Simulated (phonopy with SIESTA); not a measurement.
# CO₂: zone-centre modes as displacements

CO₂, tetragonal, space group P4₂/mnm (No. 136). The arrows show how the atoms move in three of the vibrations at the zone centre; half a period later all arrows turn round. Modes computed with LDA in SIESTA and phonopy from the forces in 1 × 1 × 1 supercells with displaced atoms (6 × 6 × 6 k-points for the unit cell).

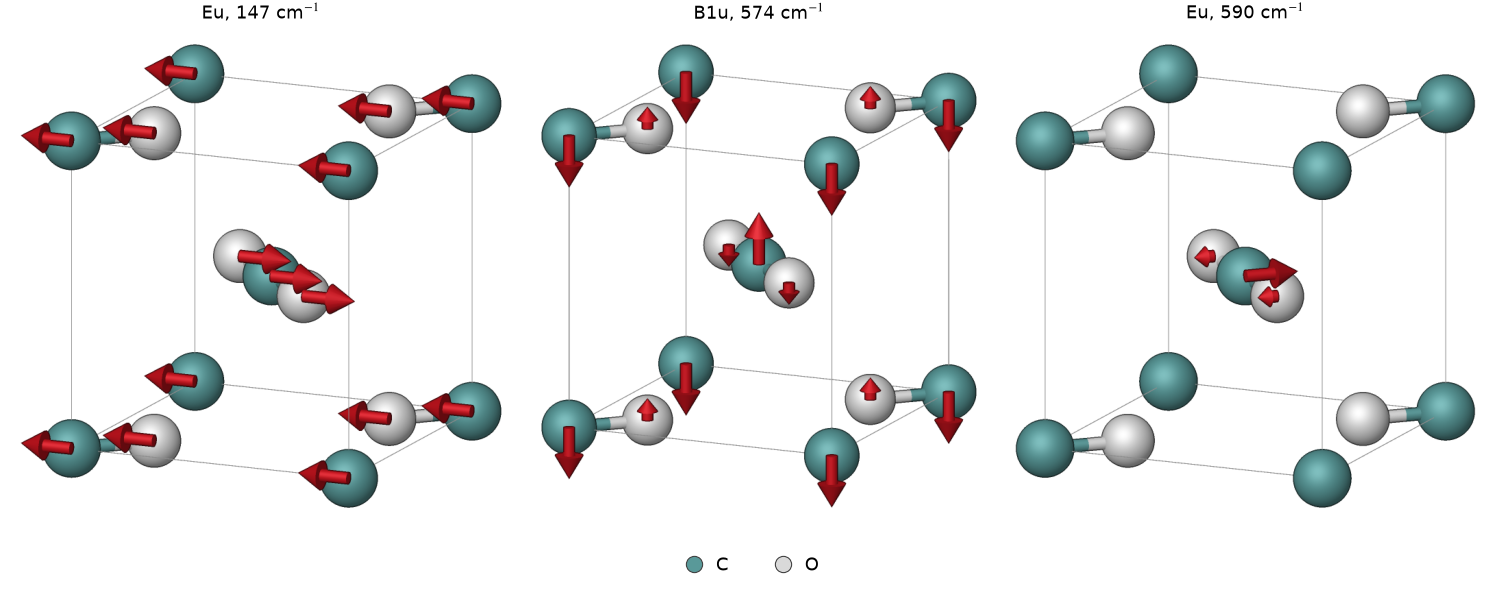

The Eu mode at 147 cm⁻¹ is twofold, so the motion can also point elsewhere; in it O has 73 % of the kinetic energy. The B1u mode at 574 cm⁻¹: C has 68 % of the kinetic energy. The Eu mode at 590 cm⁻¹ is twofold, so the motion can also point elsewhere; in it C has 73 % of the kinetic energy.

The run says nothing on whether this crystal structure is the stable one.

Cost of the run (SIESTA, forces on displaced supercells, LDA, CO2, 6 atoms, k-mesh 6×6×6, basis TZP, supercell 1×1×1): 76 s of wall time on 4 threads of Arm Neoverse V1, shared host.
